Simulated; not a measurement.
# How the lattice of RbCl takes up heat

RbCl in the cubic space group Fm3̄m, a = 6.377 Å. The phonons behind the curve were computed with LDA from displaced atoms in supercells that cover a 6 × 6 × 6 mesh of wavevectors (a plane-wave cutoff of 420 eV and 6 × 6 × 6 k-points for the unit cell), at the computed lattice constants.

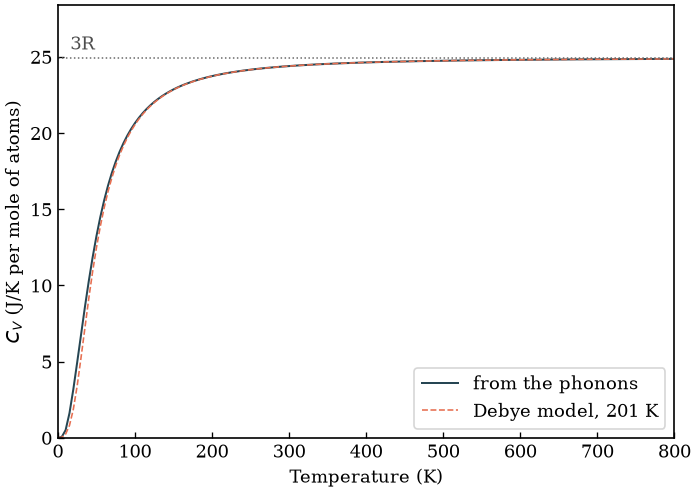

At 300 K the heat capacity is 24.4 J/K per mole of atoms, 98 % of the classical 3R = 24.9. It passes half of the classical value at 47 K. The highest phonon frequency is 183 cm⁻¹, which corresponds to 263 K: far below that temperature the stiffest modes are hardly excited. The dashed line is a Debye model with 201 K, taken from the second moment of the spectrum. It departs most near 25 K, where it is 1.5 J/K lower than the sum over the computed modes. All of this is harmonic, at constant volume.

Run time: 55 s on 1 × NVIDIA GB200 with 18 threads of Arm Neoverse V2, shared host (finite-displacement phonons and thermal conductivity, LDA, RbCl, 2 atoms in the unit cell, k-mesh 6×6×6, cutoff 420 eV, q-mesh 6×6×6, third-order supercell 3×3×3, dense mesh 17×17×17).
